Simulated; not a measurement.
**H_i (bond centre, by O) in TiAl2O5 (Cmcm), charge +1**

One charge state (+1) of a hydrogen interstitial in TiAl2O5 (Cmcm), run in a cell of 128 host atoms with 1 H put in.

Main program and level: unnamed code; plane-wave PAW DFT, LDA; relaxation and single points of a defect supercell at fixed charge in a uniform background.

## Step 1: The structure

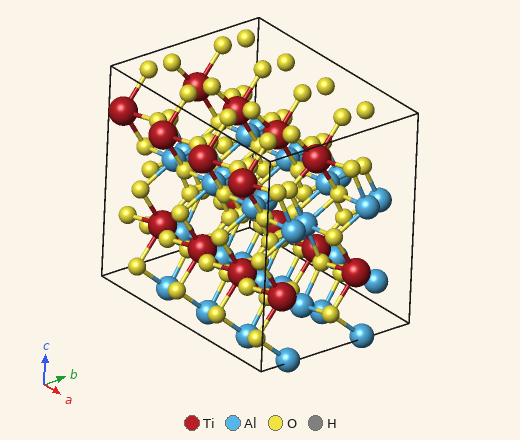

The cell as given, slightly off an axis (titanium red, aluminium blue, oxygen yellow, hydrogen grey). Bonds to atoms that aren't drawn are left out. H lies hidden behind other atoms in this view.

The cell holds 129 atoms: 16 Ti, 32 Al, 80 O and 1 H. Its edges and angles: a = 14.296 Å, b = 9.935 Å, c = 9.542 Å, α = 90.0°, β = 90.0°, γ = 111.1°. It derives from TiAl2O5 (space group Cmcm). Nearest the centre at fractional (0.604, 0.664, 0.439): H129 at 0.00 Å, O90 at 0.92 Å, Al86 at 0.92 Å, O89 at 2.04 Å, O93 at 2.12 Å, O79 at 2.20 Å, O96 at 2.22 Å, Al85 at 2.31 Å. The cell carries charge +1.

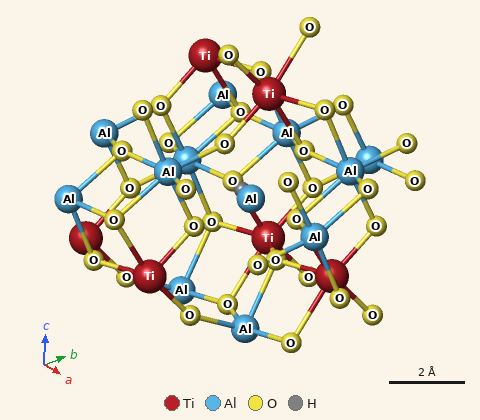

The atoms within 5 Å of the centre.

Known beforehand: the electronic dielectric constant, (4.04, 4.01, 4.42), and the static one, (10.47, 9.50, 23.16), from a response run on this crystal (DFPT, PBEsol) at that run's own cell.

The cell's shortest repeat is 9.5 Å.

## Step 2: Relaxation, LDA

Each atom starts 0.05 Å or so off its site in a random direction. Forces are taken at the zone centre alone. The cell holds 1 electron fewer than the neutral one, with a uniform background that keeps it neutral on the whole.

qp1.relax_smeared/input.yaml

```yaml
crystal:
  lattice:
    - [-3.57390704, 0.0, 0.0]
    - [1.78695352, -4.63500727, 0.0]
    - [0.0, 0.0, 9.54202635]
  atoms:
    - { symbol: Ti, position: [0.31364065, 0.6272813, 0.25] }
    - { symbol: Ti, position: [0.68635935, 0.3727187, 0.75] }
    - { symbol: Al, position: [0.35954978, 0.71909957, 0.94355071] }
    - { symbol: Al, position: [0.64045022, 0.28090043, 0.05644929] }
    - { symbol: Al, position: [0.35954978, 0.71909957, 0.55644929] }
    - { symbol: Al, position: [0.64045022, 0.28090043, 0.44355071] }
    - { symbol: O, position: [0.18736305, 0.3747261, 0.06644794] }
    - { symbol: O, position: [0.81263695, 0.6252739, 0.93355206] }
    - { symbol: O, position: [0.81263695, 0.6252739, 0.56644794] }
    - { symbol: O, position: [0.18736305, 0.3747261, 0.43355206] }
    - { symbol: O, position: [0.45502082, 0.91004164, 0.11767617] }
    - { symbol: O, position: [0.54497918, 0.08995836, 0.88232383] }
    - { symbol: O, position: [0.73428831, 0.46857663, 0.25] }
    - { symbol: O, position: [0.26571169, 0.53142337, 0.75] }
    - { symbol: O, position: [0.45502082, 0.91004164, 0.38232383] }
    - { symbol: O, position: [0.54497918, 0.08995836, 0.61767617] }
  supercell: [4, 2, 1]
  defects:
    - { interstitial: { symbol: H, position: [0.603507, 0.664029, 0.438969] } }
total_charge: 1
basis:
  ecutwfc: 420
  xc_grid: 2
hamiltonian:
  xc: lda
kpoints:
  mp_grid: { grid: [1, 1, 1] }
scf:
  occupations: { method: fermi_dirac, width: 0.01 }
  max_iter: 60
output:
  forces: true
  charged_corrections: { epsilon: [4.04, 4.01, 4.42], static_epsilon: [10.47, 9.5, 23.16] }
relax:
  f_tol: 0.01
  max_steps: 80
  random_displacement: { amplitude: 0.05, seed: 7 }
checkpoint:
  write: "../qp1.relax_smeared.run"
  compress: false
  write_wavefunctions: true
  write_every: 100000
```

On the command line:

```
$ dft run input.yaml --threads 4 --pin off --max-ram 7536MiB --backend cpu --events-out ev --progress --plain --runs-dir out
```

Numbers of over 12 decimals in the logs are rounded to 6 here.

Log:

```text
[... repeated set-up lines and file paths are left out, and long positions are rounded to six places ...]
Engine: dft, x86_64-unknown-linux-gnu
Pseudopotentials: kind: paw
Pseudopotential: Ti, paw, valence charge 12, recommended cutoff 420 eV (normal), Ti.paw
Pseudopotential: Al, paw, valence charge 3, recommended cutoff 420 eV (normal), Al.paw
Pseudopotential: O, paw, valence charge 6, recommended cutoff 420 eV (normal), O.paw
Pseudopotential: H, paw, valence charge 1, recommended cutoff 420 eV (normal), H.paw
Functional definition: SPW92
  exchange = slater_x
  correlation = pw_c
Crystal: 129 atoms, lattice volume = 1264.516 Å³
Basis set: ecut = 420 eV, 24705 PW (Γ), exchange–correlation on 192×144×128 points (8 copies of the dense FFT grid, shifted against one another)
Bands: 513, of which v1, the nominal top of the filled ones, is band 384 counted from 1 (383 counted from 0)
Symmetry: 1 space group operations
k-points: 1
Non-local potential: Ti, projectors of the file, l = 0: 3, l = 1: 2, l = 2: 3, l = 3: 1
Non-local potential: Al, projectors of the file, l = 0: 2, l = 1: 2, l = 2: 1
Non-local potential: O, projectors of the file, l = 0: 2, l = 1: 2, l = 2: 1
Non-local potential: H, projectors of the file, l = 0: 2, l = 1: 1
PAW form: soft (Blöchl's): semilocal exchange-correlation on the pseudo side does not see the compensation charge
PAW frozen core: Ti, regenerated for the run's functional, and the local potential with it (the file was generated under x = pbe(κ = 0.804, μ = 0.219515), c = pbe(β = 0.066725))
PAW frozen core: Al, regenerated for the run's functional, and the local potential with it (the file was generated under x = pbe(κ = 0.804, μ = 0.219515), c = pbe(β = 0.066725))
PAW frozen core: O, regenerated for the run's functional, and the local potential with it (the file was generated under x = pbe(κ = 0.804, μ = 0.219515), c = pbe(β = 0.066725))
PAW one-centre angular grid: Ti, 590 points (default); XC on 64 Gauss nodes
PAW one-centre angular grid: Al, 110 points (default); XC on 64 Gauss nodes
PAW one-centre angular grid: O, 110 points (default); XC on 64 Gauss nodes
PAW one-centre angular grid: H, 110 points (default); XC on 64 Gauss nodes
Initial density: superposition of atomic densities (neutral atoms scaled as one to the charged cell's electrons: chi_scale 0, normalization atom), corrected by the library's trained network
Initial wavefunctions: pseudopotential atomic-orbital guess
Functional: x = slater, c = lda
SCF iter   1: F=—  HF=-100248.085078 eV  |F-HF|=—  |Δ(HF+E_count)|=         —  Δρ=2.02e-2  dr2=6.11e0  ethr=1.77e-3  ⟨swp⟩=6.0  Hψ=2172  notcnv=0  defer=35
preconditioner: auto → Resta (q_TF=auto, 2.511 Å⁻¹)  ε∞=5.3  [insulator: Δε(μ)=2.473 eV  Ē_g=12.799 eV  σ=0.010 eV  W_gap=1.00  n_scr=328 (ndim 8)  ℏωp=26.4 eV  f_vac=0.051  D(μ)=0.00/eV (n_scr^D=0)  ε∞_Penn≈5.3]
SCF iter   2: F=—  HF=-100246.864545 eV  |F-HF|=—  |Δ(HF+E_count)|=    1.22e0  Δρ=1.01e-2  dr2=1.40e0  ethr=7.95e-4  ⟨swp⟩=3.0  Hψ=917  notcnv=0  defer=123
SCF iter   3: F=—  HF=-100246.599261 eV  |F-HF|=—  |Δ(HF+E_count)|=   2.65e-1  Δρ=4.14e-3  dr2=3.20e-1  ethr=1.82e-4  ⟨swp⟩=4.0  Hψ=963  notcnv=0  defer=123
SCF iter   4: F=—  HF=-100246.508490 eV  |F-HF|=—  |Δ(HF+E_count)|=   9.08e-2  Δρ=1.78e-3  dr2=7.70e-2  ethr=4.16e-5  ⟨swp⟩=3.0  Hψ=916  notcnv=0  defer=124
SCF iter   5: F=—  HF=-100246.485166 eV  |F-HF|=—  |Δ(HF+E_count)|=   2.33e-2  Δρ=6.26e-4  dr2=8.71e-3  ethr=1.00e-5  ⟨swp⟩=5.0  Hψ=962  notcnv=0  defer=124
SCF iter   6: F=—  HF=-100246.482723 eV  |F-HF|=—  |Δ(HF+E_count)|=   2.44e-3  Δρ=4.09e-4  dr2=2.43e-3  ethr=1.13e-6  ⟨swp⟩=2.0  Hψ=963  notcnv=0  defer=124
SCF iter   7: F=—  HF=-100246.484566 eV  |F-HF|=—  |Δ(HF+E_count)|=   1.84e-3  Δρ=1.28e-4  dr2=2.25e-4  ethr=3.16e-7  ⟨swp⟩=3.0  Hψ=1002  notcnv=0  defer=124
SCF iter   8: F=—  HF=-100246.484525 eV  |F-HF|=—  |Δ(HF+E_count)|=   4.15e-5  Δρ=6.09e-5  dr2=5.15e-5  ethr=2.93e-8  ⟨swp⟩=3.0  Hψ=878  notcnv=0  defer=124
SCF iter   9: F=—  HF=-100246.484518 eV  |F-HF|=—  |Δ(HF+E_count)|=   6.89e-6  Δρ=2.64e-5  dr2=1.05e-5  ethr=6.70e-9  ⟨swp⟩=3.0  Hψ=754  notcnv=0  defer=124
SCF iter  10: F=—  HF=-100246.484517 eV  |F-HF|=—  |Δ(HF+E_count)|=   7.51e-7  Δρ=1.38e-5  dr2=2.73e-6  ethr=3.26e-10  ⟨swp⟩=4.0  Hψ=1604  notcnv=0
SCF iter  11: F=-100246.484516 eV  HF=-100246.484517 eV  |F-HF|=1.60e-7  |Δ(HF+E_count)|=   3.06e-7  Δρ=5.29e-6  dr2=3.93e-7  ethr=3.26e-10  ⟨swp⟩=4.0  Hψ=1284  notcnv=0
SCF 1 converged in 11 iterations: F = -100246.484516 eV  dr2 = 3.93e-7
  greatest PAW one-centre occupation: 0.999 electrons in one spin orbital (limit 2), on the Ti atom at site 16 (counted from 0), in its partial waves of l = 0
relax step   1: F+E_penalty+E_count = -100246.48451640 eV  Δ(F+E_penalty+E_count) = +0.000e0 eV  max|allowed force component| = 4.550e1 eV/Å  Δτ_max = 0.0000 Å  (11 SCF iters, dr2 threshold 2.50e-6 eV, accepted)
[... the SCF cycles and remarks between the steps are left out from here to the last step ...]
relax step   2: F+E_penalty+E_count = -100255.03244509 eV  Δ(F+E_penalty+E_count) = -8.548e0 eV  max|allowed force component| = 2.054e1 eV/Å  Δτ_max = 0.1168 Å  (7 SCF iters, dr2 threshold 1.00e-4 eV, accepted)
relax step   3: F+E_penalty+E_count = -100258.20313920 eV  Δ(F+E_penalty+E_count) = -3.171e0 eV  max|allowed force component| = 1.232e1 eV/Å  Δτ_max = 0.1925 Å  (7 SCF iters, dr2 threshold 1.00e-4 eV, accepted)
relax step   4: F+E_penalty+E_count = -100260.34480155 eV  Δ(F+E_penalty+E_count) = -2.142e0 eV  max|allowed force component| = 5.801e0 eV/Å  Δτ_max = 0.2000 Å  (6 SCF iters, dr2 threshold 1.00e-4 eV, accepted)
relax step   5: F+E_penalty+E_count = -100261.40923183 eV  Δ(F+E_penalty+E_count) = -1.064e0 eV  max|allowed force component| = 3.647e0 eV/Å  Δτ_max = 0.1949 Å  (5 SCF iters, dr2 threshold 1.00e-4 eV, accepted)
relax step   6: F+E_penalty+E_count = -100261.89752083 eV  Δ(F+E_penalty+E_count) = -4.883e-1 eV  max|allowed force component| = 2.643e0 eV/Å  Δτ_max = 0.1962 Å  (5 SCF iters, dr2 threshold 1.00e-4 eV, accepted)
relax step   7: F+E_penalty+E_count = -100262.29907623 eV  Δ(F+E_penalty+E_count) = -4.016e-1 eV  max|allowed force component| = 1.921e0 eV/Å  Δτ_max = 0.2000 Å  (6 SCF iters, dr2 threshold 1.00e-4 eV, accepted)
relax step   8: F+E_penalty+E_count = -100262.67872977 eV  Δ(F+E_penalty+E_count) = -3.797e-1 eV  max|allowed force component| = 1.139e0 eV/Å  Δτ_max = 0.2000 Å  (6 SCF iters, dr2 threshold 1.00e-4 eV, accepted)
relax step   9: F+E_penalty+E_count = -100262.91764527 eV  Δ(F+E_penalty+E_count) = -2.389e-1 eV  max|allowed force component| = 6.837e-1 eV/Å  Δτ_max = 0.2000 Å  (6 SCF iters, dr2 threshold 1.00e-4 eV, accepted)
relax step  10: F+E_penalty+E_count = -100263.01365650 eV  Δ(F+E_penalty+E_count) = -9.601e-2 eV  max|allowed force component| = 5.369e-1 eV/Å  Δτ_max = 0.1950 Å  (6 SCF iters, dr2 threshold 1.00e-4 eV, accepted)
relax step  11: F+E_penalty+E_count = -100263.08980644 eV  Δ(F+E_penalty+E_count) = -7.615e-2 eV  max|allowed force component| = 2.798e-1 eV/Å  Δτ_max = 0.2000 Å  (6 SCF iters, dr2 threshold 1.00e-4 eV, accepted)
relax step  12: F+E_penalty+E_count = -100263.13303158 eV  Δ(F+E_penalty+E_count) = -4.323e-2 eV  max|allowed force component| = 3.182e-1 eV/Å  Δτ_max = 0.1957 Å  (6 SCF iters, dr2 threshold 2.13e-5 eV, accepted)
relax step  13: F+E_penalty+E_count = -100263.13776309 eV  Δ(F+E_penalty+E_count) = -4.732e-3 eV  max|allowed force component| = 2.724e-1 eV/Å  Δτ_max = 0.0887 Å  (6 SCF iters, dr2 threshold 2.75e-5 eV, accepted)
relax step  14: F+E_penalty+E_count = -100263.14259119 eV  Δ(F+E_penalty+E_count) = -4.828e-3 eV  max|allowed force component| = 1.115e-1 eV/Å  Δτ_max = 0.0240 Å  (4 SCF iters, dr2 threshold 5.44e-5 eV, accepted)
relax step  15: F+E_penalty+E_count = -100263.14356030 eV  Δ(F+E_penalty+E_count) = -9.691e-4 eV  max|allowed force component| = 3.844e-2 eV/Å  Δτ_max = 0.0104 Å  (5 SCF iters, dr2 threshold 2.08e-6 eV, accepted)
relax step  16: F+E_penalty+E_count = -100263.14376355 eV  Δ(F+E_penalty+E_count) = -2.033e-4 eV  max|allowed force component| = 9.566e-3 eV/Å  Δτ_max = 0.0019 Å  (5 SCF iters, dr2 threshold 1.76e-7 eV, accepted)
iter 1 solved again at ethr=1.50e-11 eV; its pass at ethr=3.10e-3 eV (dr2=1.15e-7 eV) is discarded
SCF iter   1: F=—  HF=-100263.143764 eV  |F-HF|=—  |Δ(HF+E_count)|=         —  Δρ=3.06e-6  dr2=1.16e-7  ethr=1.50e-11  ⟨swp⟩=1.0  Hψ=1423  notcnv=0  defer=121
SCF iter   2: F=-100263.143764 eV  HF=-100263.143764 eV  |F-HF|=1.64e-8  |Δ(HF+E_count)|=   1.30e-8  Δρ=1.66e-6  dr2=4.49e-8  ethr=1.30e-11  ⟨swp⟩=2.0  Hψ=1531  notcnv=0
SCF 17 converged in 2 iterations: F = -100263.143764 eV  dr2 = 4.49e-8
relax step  17: F+E_penalty+E_count = -100263.14376358 eV  Δ(F+E_penalty+E_count) = -2.280e-8 eV  max|allowed force component| = 9.577e-3 eV/Å  Δτ_max = 0.0000 Å  (2 SCF iters, accepted)
NSCF: frozen V_eff on 1 k-points
the band table was solved once a step of the walk had ended and its energy, with any forces and stress, was formed, with the checks that follow a solve (2123 applications of the Hamiltonian). They found nothing against the state; [...]
SCF converged after 2 iterations
Free energy (F): -100263.143764 eV
Harris-Foulkes:  -100263.143764 eV  (|F-HF|=1.64e-8)
Internal energy: -100263.143764 eV  (E = F + TS)
E sigma→0 (E₀):  -100263.143764 eV
Fermi energy:    8.487781 eV
--- Per-component energies (eV) ---
  E_band       = -3614.061778
  E_kinetic    = 19408.433046
  E_local      = -48697.896769  (includes V_loc(G=0)·N_el)
  E_nonlocal   = 4418.009996
  E_hartree    = 18779.441040
  E_xc         = -8719.483188
  E_vxc        = -10492.232467  (∫ρ·V_xc dr)
  E_paw        = -41946.649846  (= ΣΔE_a)
  E_vpaw       = -5809.462471  (= ΣTr[D̂ρ^β])
  E_aug_tail   = 0.203527  (compensation charges beyond the density's cutoff)
  E_ewald      = -43519.953423
  E_core_change = 14.751853  (= ΣΔE_core)
  E_smearing   = -0.000000  (= −TS)
  E_closure    = -0.000000  (closes the sum)
  E_deformation_potential = 17.550821  (in the stress; not in F)
  Σ components = -100263.143764   (vs F -100263.143764, Δ=0.00e0)
--- Forces (eV/Å), atoms counted from 1 ---
  atom   1  Ti    -0.00019932    -0.00028200     0.00124302
  atom   2  Ti     0.00008248    -0.00213443    -0.00016798
  [... 76 atoms left out ...]
  atom  79  O     -0.00590328     0.00133144     0.00154335
  [... 1 atom left out ...]
  atom  81  Ti     0.00112452    -0.00064598     0.00292544
  [... 3 atoms left out ...]
  atom  85  Al    -0.00155594     0.00320782     0.00124213
  atom  86  Al     0.00128462    -0.00265410    -0.00343445
  [... 2 atoms left out ...]
  atom  89  O     -0.00171362    -0.00190115     0.00002964
  atom  90  O     -0.00090542     0.00928607    -0.00439312
  [... 2 atoms left out ...]
  atom  93  O     -0.00051374    -0.00000940    -0.00291178
  [... 2 atoms left out ...]
  atom  96  O      0.00740582    -0.00023103     0.00076639
  [... 25 atoms left out ...]
  atom 122  O      0.00409130     0.00055477     0.00233248
  [... 6 atoms left out ...]
  atom 129  H      0.00369774    -0.00957696     0.00591937
  max |Σ_I F_I| component: 3.99e-5 eV/Å
--- Charged-cell corrections in eV (Makov–Payne, q = +1.000 e, ε = [10.470, 9.500, 23.160]) ---
  F (periodic)     = -100263.143764  (uncorrected; the corrections below are reported, never added to it)
  E_corr1          = +0.120548  (monopole, q²α_M/2ε̄L, of the cell on which ε is isotropic)
  F Makov-Payne    = -100263.023216  (F + E_corr1; no measured alignment; for a localised charge, not one spread in a band: unchecked)
  no potential alignment in this run, which stands beside a crystal: run the host's input off dft write-host-input, and read the two finished runs by dft place-levels (neither reads a slab, a wire or a sheet, whose cell leaves a vacuum)
--- Band table (eV) ---
  k-point 0: bands = ["-48.7254", "-48.6683", "-48.6640", "-48.6548", [... 505 left out ...] "17.9533", "18.0533", "18.0766", "18.1047"]
--- Relaxed structure (17 steps of the walk, 17 accepted, 0 SCFs on fresh bases) ---
  F+E_penalty+E_count = -100263.14376358 eV   max|allowed force component| = 9.577e-3 eV/Å
  atoms:
    - { symbol: Ti, position: [0.078970, 0.315250, 0.250594] }
    - { symbol: Ti, position: [0.171737, 0.186871, 0.750379] }
    [... 76 atoms left out ...]
    - { symbol: O, position: [0.615842, 0.454368, 0.382978] }
    [... 1 atom left out ...]
    - { symbol: Ti, position: [0.579796, 0.817496, 0.246573] }
    [... 3 atoms left out ...]
    - { symbol: Al, position: [0.593267, 0.872011, 0.574016] }
    - { symbol: Al, position: [0.667124, 0.640386, 0.445002] }
    [... 2 atoms left out ...]
    - { symbol: O, position: [0.696952, 0.807459, 0.560622] }
    - { symbol: O, position: [0.537156, 0.646514, 0.412771] }
    [... 2 atoms left out ...]
    - { symbol: O, position: [0.685315, 0.737576, 0.253062] }
    [... 2 atoms left out ...]
    - { symbol: O, position: [0.637937, 0.544977, 0.618422] }
    [... 25 atoms left out ...]
    - { symbol: O, position: [0.800199, 0.689892, 0.435840] }
    [... 6 atoms left out ...]
    - { symbol: H, position: [0.512334, 0.547852, 0.371174] }
```

It took 2.6 min on 4 threads of Intel Xeon Platinum 8488C (Sapphire Rapids), shared host; peak memory 2.2 GiB.

Relaxation path:

```tsv
step	energy less that of the first step (eV)	largest force component (eV/Å)
1	0.0000	45.5018
2	-8.5479	20.5427
3	-11.7186	12.3219
4	-13.8603	5.8008
5	-14.9247	3.6465
6	-15.4130	2.6434
7	-15.8146	1.9207
8	-16.1942	1.1395
9	-16.4331	0.6837
10	-16.5291	0.5369
11	-16.6053	0.2798
12	-16.6485	0.3182
13	-16.6532	0.2724
14	-16.6581	0.1115
15	-16.6590	0.0384
16	-16.6592	0.0096
17	-16.6592	0.0096
```

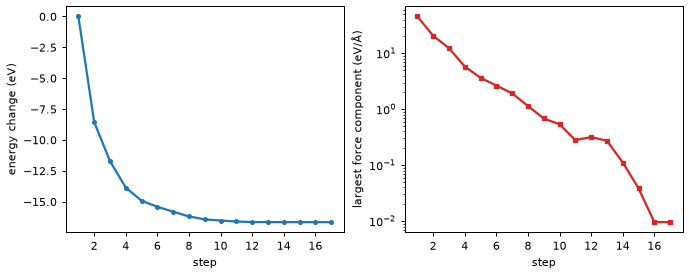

Energy and largest force along the relaxation.

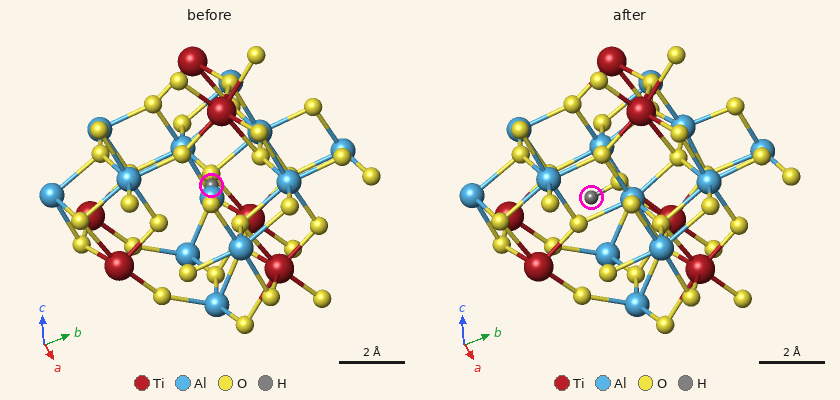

Before and after: the atoms that start within 5 Å of the centre. H129, which moves most, is ringed if it is among them.

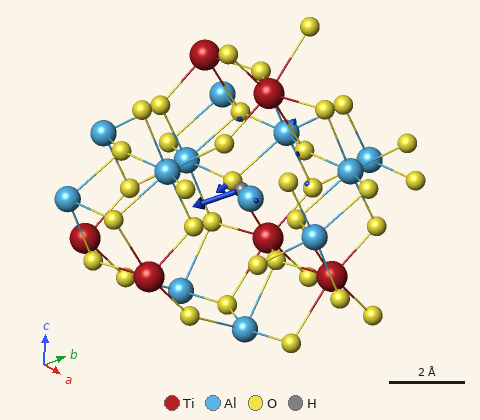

Displacements in the relaxation from the typed sites near the centre, scaled; the longest in the cell stands for 1.54 Å.

The atoms that moved most (Å, from the sites as typed, ahead of the random displacement):

```tsv
atom	dx	dy	dz	length
H129	0.887	1.077	-0.648	1.538
O90	-0.009	0.378	-0.199	0.428
Al85	-0.005	-0.116	0.167	0.203
O95	-0.006	0.092	0.072	0.118
O57	-0.081	0.053	-0.058	0.112
Al86	-0.102	0.000	0.013	0.103
O89	0.069	0.048	-0.056	0.101
Ti66	-0.010	-0.084	0.038	0.093
```

The largest force component ends at 0.0096 eV/Å, within the tolerance of 0.01 eV/Å. The energy fell by 16.66 eV, counted from the randomly displaced start.

Neighbours of H129 at the end:

```tsv
atom	distance (Å)
O90	0.997
O47	2.005
O79	2.013
Al54	2.181
Al86	2.185
O61	2.749
O93	2.754
Ti81	2.768
```

(Continued in part 2 of 2.)

[Logs are printed without paths, hosts, clocks, repeated set-up lines and the standing remarks that a program may print on its own settings, such as how far it seeks lower states.]

[Hosts, paths, dates, database ids (printed as entryN), source tags and the programs' standing remarks are cut or masked in the printed files.]

[A defect's name tells the site on which it was built; relaxed atoms can leave that site.]

[For some hosts the program warned that the k-mesh of the response run may be too coarse for force constants and the static dielectric constant; such warnings are not shown here.]
